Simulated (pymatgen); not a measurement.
# KMnSb: powder lines when the lattice is scaled

KMnSb (space group P4/nmm, No. 129), a = 4.629 Å and c = 8.121 Å. Kinematic patterns for Cu Kα radiation (1.5418 Å), computed for this cell and for copies with all axes scaled by −2.0 % and +0.5 %.

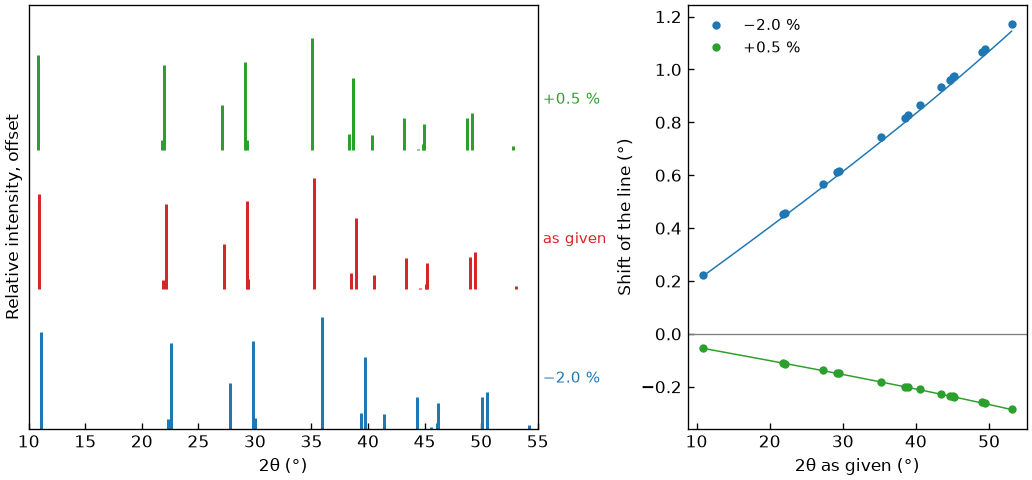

When every axis shrinks by 2.0 %, (001) at 10.89° moves by 0.22° and (114) at 53.08° by 1.17°. Differentiating Bragg's law gives Δ(2θ) = −2 tan θ · Δd/d (the curves on the right), so the same strain shifts lines at high angles most. That's why lattice constants are best taken from them.

Measured cost of the runs behind these results (pymatgen, X-ray powder pattern, KMnSb): 3 runs, 1.1 to 1.2 s each, on 1 thread of AMD EPYC 9R45 (Zen 5), shared host.
